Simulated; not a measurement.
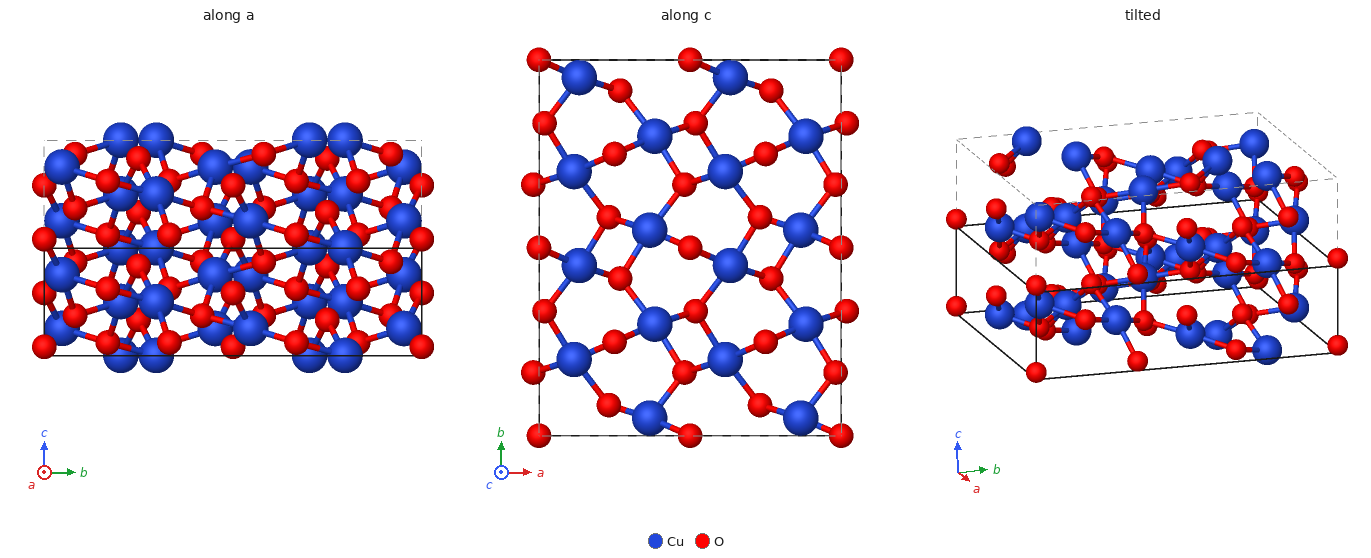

The image is a ball-and-stick drawing of a crystal, viewed along the a axis, along the c axis and slightly off an axis. A block of 1×1×2 cells is shown, with one drawn cell (a repeat of the simulation cell) in solid outline.

Describe the crystal.

- The solid is Cu2O3.
- Within 0.01 Å the space group is Fdd2 (No. 43), face-centred orthorhombic.
- Counting shared atoms by their share gives 16 Cu, 24 O, or 40 atoms.
- The coordination shell of Cu holds four O in a distorted square planar arrangement. Not all metal-metal contacts are counted.
- The bonds build a three-dimensional framework.

The structure comes from a structure listed in the Materials Project. Earlier steps of the study, as a rule a relaxation of our own, may have changed the cell and positions, so they can lie some per cent off the listed ones. It was set up as input for a calculation with the program.

The PBEsol cell relaxation behind this (10 atoms in its input) was stopped at its time limit after 14 min of wall time on 2 threads of Intel Xeon at 2.5 GHz (Skylake/Cascade Lake), with a peak memory of 1.6 GiB. The host was shared, so the time is rough. The program was a development build.
